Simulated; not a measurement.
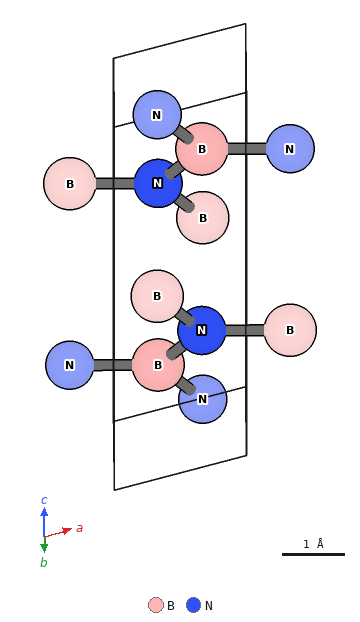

Figure 1. The input geometry (ball-and-stick view of the cell of the calculation, seen at an oblique angle; neighbours outside the cell are drawn fainter). Near neighbours in the crystal (not all of them lie inside the picture): B has 3 N at 1.44 Å; N has 3 B at 1.44 Å.

Single-point calculation, with input and output: BN

BN (4 atoms in the cell), computed with DFT, PBEsol, all-electron LAPW, scalar-relativistic; levels and slopes about the band extrema at the converged density, no spin polarisation (unnamed code).

The structure derives from an entry of the Crystallography Open Database. It belongs to a series of runs on one base structure; here: unnamed-code LAPW in place of Elk.

**The input**
```yaml
crystal:
  lattice:
    - [2.49824000002, 0.0, 0.0]
    - [-1.24912000001, 2.16353930477, 0.0]
    - [0.0, 0.0, 6.6357]
  atoms:
    - { symbol: B, position: [0.333333333333, 0.666666666667, 0.25] }
    - { symbol: B, position: [0.666666666667, 0.333333333333, 0.75] }
    - { symbol: "N", position: [0.333333333333, 0.666666666667, 0.75] }
    - { symbol: "N", position: [0.666666666667, 0.333333333333, 0.25] }
kpoints:
  mp_grid: { grid: [10, 10, 4] }
scf:
  occupations: { method: fixed }
hamiltonian:
  xc: pbesol
  pseudopotentials: { kind: all_electron, lapw: { basis_error: 0.001 } }
output:
  eigenstates:
    kpoints:
      - [0.0, -0.5, 0.0]
      - [0.001988036, -0.500994018, 0.0]
      - [0.003976072, -0.501988036, 0.0]
      - [0.007952145, -0.503976072, 0.0]
      - [0.0, -0.49827831, 0.0]
      - [0.0, -0.49655662, 0.0]
      - [0.0, -0.493113241, 0.0]
      - [0.0, -0.5, 0.005280522]
      - [0.0, -0.5, 0.010561045]
      - [0.0, -0.5, 0.021122089]
      - [0.001405754, -0.499485458, 0.0]
      - [0.002811508, -0.498970917, 0.0]
      - [0.005623016, -0.497941833, 0.0]
      - [0.001405754, -0.500702877, 0.003733893]
      - [0.002811508, -0.501405754, 0.007467786]
      - [0.005623016, -0.502811508, 0.014935572]
      - [0.0, -0.498782581, 0.003733893]
      - [0.0, -0.497565163, 0.007467786]
      - [0.0, -0.495130326, 0.014935572]
      - [0.001147793, -0.499579879, 0.003048711]
      - [0.002295586, -0.499159757, 0.006097422]
      - [0.004591173, -0.498319514, 0.012194844]
      - [0.333333333, 0.333333333, -0.5]
      - [0.33532137, 0.332339315, -0.5]
      - [0.337309406, 0.331345297, -0.5]
      - [0.341285478, 0.329357261, -0.5]
      - [0.331345297, 0.334327351, -0.5]
      - [0.329357261, 0.33532137, -0.5]
      - [0.325381188, 0.337309406, -0.5]
      - [0.333333333, 0.335055023, -0.5]
      - [0.333333333, 0.336776713, -0.5]
      - [0.333333333, 0.340220093, -0.5]
      - [0.333333333, 0.331611643, -0.5]
      - [0.333333333, 0.329889954, -0.5]
      - [0.333333333, 0.326446574, -0.5]
      - [0.333333333, 0.333333333, -0.494719478]
      - [0.333333333, 0.333333333, -0.489438955]
      - [0.333333333, 0.333333333, -0.478877911]
      - [0.333333333, 0.333333333, -0.505280522]
      - [0.333333333, 0.333333333, -0.510561045]
      - [0.333333333, 0.333333333, -0.521122089]
      - [0.334739087, 0.333847875, -0.5]
      - [0.336144841, 0.334362417, -0.5]
      - [0.338956349, 0.3353915, -0.5]
      - [0.331927579, 0.332818792, -0.5]
      - [0.330521826, 0.33230425, -0.5]
      - [0.327710318, 0.331275167, -0.5]
      - [0.334739087, 0.332630456, -0.496266107]
      - [0.336144841, 0.331927579, -0.492532214]
      - [0.338956349, 0.330521826, -0.485064428]
      - [0.331927579, 0.33403621, -0.503733893]
      - [0.330521826, 0.334739087, -0.507467786]
      - [0.327710318, 0.336144841, -0.514935572]
      - [0.333333333, 0.334550752, -0.496266107]
      - [0.333333333, 0.335768171, -0.492532214]
      - [0.333333333, 0.338203008, -0.485064428]
      - [0.334481127, 0.333753455, -0.496951289]
      - [0.33562892, 0.334173576, -0.493902578]
      - [0.337924506, 0.335013819, -0.487805156]
      - [0.33218554, 0.332913212, -0.503048711]
      - [0.331037747, 0.33249309, -0.506097422]
      - [0.32874216, 0.331652847, -0.512194844]
      - [0.304454061, 0.304451337, 2.0e-09]
      - [0.306442098, 0.303457319, 2.0e-09]
      - [0.308430134, 0.302463301, 2.0e-09]
      - [0.312406206, 0.300475265, 2.0e-09]
      - [0.302466025, 0.305445356, 2.0e-09]
      - [0.300477989, 0.306439374, 2.0e-09]
      - [0.296501916, 0.30842741, 2.0e-09]
      - [0.304454061, 0.306173027, 2.0e-09]
      - [0.304454061, 0.307894717, 2.0e-09]
      - [0.304454061, 0.311338097, 2.0e-09]
      - [0.304454061, 0.302729648, 2.0e-09]
      - [0.304454061, 0.301007958, 2.0e-09]
      - [0.304454061, 0.297564578, 2.0e-09]
      - [0.304454061, 0.304451337, 0.005280524]
      - [0.304454061, 0.304451337, 0.010561047]
      - [0.304454061, 0.304451337, 0.021122091]
      - [0.304454061, 0.304451337, -0.00528052]
      - [0.304454061, 0.304451337, -0.010561042]
      - [0.304454061, 0.304451337, -0.021122087]
      - [0.305859815, 0.304965879, 2.0e-09]
      - [0.307265569, 0.305480421, 2.0e-09]
      - [0.310077077, 0.306509504, 2.0e-09]
      - [0.303048307, 0.303936796, 2.0e-09]
      - [0.301642554, 0.303422254, 2.0e-09]
      - [0.298831046, 0.302393171, 2.0e-09]
      - [0.305859815, 0.302531042, 2.0e-09]
      - [0.307265569, 0.300610746, 2.0e-09]
      - [0.310077077, 0.296770155, 2.0e-09]
      - [0.303048307, 0.306371633, 2.0e-09]
      - [0.301642554, 0.308291929, 2.0e-09]
      - [0.298831046, 0.31213252, 2.0e-09]
      - [0.305859815, 0.303748461, 0.003733895]
      - [0.307265569, 0.303045584, 0.007467788]
      - [0.310077077, 0.30163983, 0.014935575]
      - [0.303048307, 0.305154214, -0.003733891]
      - [0.301642554, 0.305857091, -0.007467784]
      - [0.298831046, 0.307262845, -0.01493557]
      - [0.304454061, 0.305668756, 0.003733895]
      - [0.304454061, 0.306886175, 0.007467788]
      - [0.304454061, 0.309321012, 0.014935575]
      - [0.304454061, 0.303233919, -0.003733891]
      - [0.304454061, 0.3020165, -0.007467784]
      - [0.304454061, 0.299581663, -0.01493557]
    de_dk: true
    e_range: [-3, 7.18459767895]
checkpoint:
  read: ck
  post_process_only: true
```

Hardware: 1 thread of Arm Neoverse V2, 24 GiB of memory available, shared host.

Run as:
```bash
dft run input.yaml --threads 1 --pin off --max-ram 3072MiB --backend cpu --events-out ev --progress --plain --runs-dir out
```

**Output**
```
LAPW: plane waves up to 11.754 Å⁻¹, error target 1.0e-3 eV per atom; small_component_spin mean_spin; B in spheres of 0.681 Å, 5 of its electrons in bands, Dirac shells []; N in spheres of 0.761 Å, 7 of its electrons in bands, Dirac shells [] (how accurate: hamiltonian.pseudopotentials.lapw.basis_error, Limitations)
Engine: dft, aarch64-unknown-linux-gnu
Pseudopotentials: kind: all_electron
Pseudopotential: B, LAPW, valence charge 5, lapw/all_electron/scalar/gaussian/B, Koelling and Harmon's equation, gaussian nucleus
Pseudopotential: N, LAPW, valence charge 7, lapw/all_electron/scalar/gaussian/N, Koelling and Harmon's equation, gaussian nucleus
Functional definition: PBEsol
  exchange = pbesol_x
  correlation = pbesol_c
Crystal: 4 atoms, lattice volume = 35.866 Å³
Basis set: ecut = 526.3447450812188 eV, 997 PW (Γ), exchange–correlation at level 2
Bands: 16, of which v1, the nominal top of the filled ones, is band 12 counted from 1 (11 counted from 0)
Symmetry: 24 space group operations
Space group: P63/mmc (ITA 194), of the structure as read, at distance tolerance 3.3e-5 Å
k-points: 42 of 400
Non-local potential: B, projectors of the file, none
Non-local potential: N, projectors of the file, none
Initial density: read from a saved state, or passed on in memory by an earlier SCF of this step, an earlier step, the calling program or the single point that the run made first
Stability of the state it starts from, as read at its close in the unpolarized treatment: not read negative (Ritz values of 1 − χ₀K, real part plus size of imaginary part, from 0.95 to 1.3, by its mixing steps under the symmetry group of the SCF that read it)
Initial wavefunctions: plane waves of lowest kinetic energy (no species holds an atomic orbital)
Functional: x = pbesol(κ = 0.804, μ = 0.12345679012345678), c = pbesol(β = 0.046)
NSCF: frozen V_eff on 42 k-points
the basis was enlarged: its passes take 96.7 KiB over the memory plan, 1 of 1 planned eigensolver slots
SCF 1: post-processed at a frozen density
NSCF: frozen V_eff on 105 k-points
post-processed at a frozen density (a non-self-consistent diagonalisation pass)
Frozen density: held to its close (this run's Kohn–Sham map moves it by 1.004 times the closing residual that it is held to, a close tighter than 2.5e-8 e/Å³ being held as that figure; up to 4 times is held)
Free energy (F): -4320.397599 eV
Harris-Foulkes:  -4320.397599 eV  (|F-HF|=9.09e-13)
Internal energy: -4320.397599 eV  (E = F + TS)
E sigma→0 (E₀):  -4320.397599 eV
Fermi energy:    4.938602 eV
--- Per-component energies (eV) ---
  E_band       = -2169.861242
  E_kinetic    = 4305.611190
  E_xc         = -580.741113
  E_electrostatic = -8045.267676  (all electrons and nuclei)
  E_smearing   = -0.000000  (= −TS)
  E_closure    = 0.000000  (closes the sum)
  E_atoms      = -4283.694674  (free atoms, spherical and without spin; not in F)
  Σ components = -4320.397599   (vs F -4320.397599, Δ=0.00e0)
--- Band table (eV; the first three rows and the last of 42) ---
  k-point 0: bands = ["-367.9028", "-367.9028", "-165.6367", "-165.6367", "-12.9057", "-12.6013", "-1.4325", "0.7489", "3.5907", "3.5907", "3.6280", "3.6280", "9.9579", "15.1039", "16.4612", "16.4612"]
  k-point 1: bands = ["-367.9028", "-367.9028", "-165.6367", "-165.6367", "-12.8636", "-12.6485", "-1.1679", "0.3516", "3.5961", "3.5961", "3.6225", "3.6225", "10.6737", "14.2022", "16.4792", "16.4792"]
  k-point 2: bands = ["-367.9028", "-367.9028", "-165.6367", "-165.6367", "-12.7586", "-12.7586", "-0.4699", "-0.4699", "3.6093", "3.6093", "3.6093", "3.6093", "12.3729", "12.3729", "16.5234", "16.5234"]
  k-point 41: bands = ["-367.9028", "-367.9028", "-165.6365", "-165.6365", "-9.1355", "-9.1355", "-3.1451", "-3.1451", "-1.9252", "-1.9252", "4.6990", "4.6990", "9.6485", "9.6485", "16.8099", "16.8099"]
```

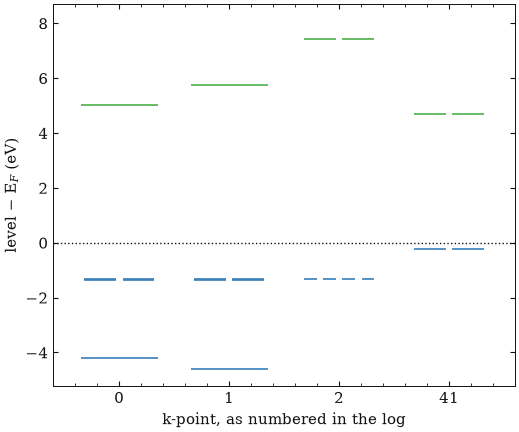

Figure 2. Kohn–Sham levels near the Fermi level (dotted) at the few k-points that the log prints; levels within 0.02 eV of each other stand side by side. Among these points the highest filled and lowest empty levels are 4.95 eV apart; the gap on the full mesh, 4.14 eV, has an edge at a point that isn't printed.

**Results in brief**

| quantity | value |
| --- | --- |
| outcome | converged |
| space group (tolerance 0.01 Å) | P6₃/mmc (194) |
| electrons in bands (core shells apart) | 24 |
| free energy | −4320.3976 eV |
| Fermi energy | 4.939 eV |
| gap on the k-point mesh | 4.14 eV |
| wall time | 30 s |
| peak memory | 0.35 GiB |
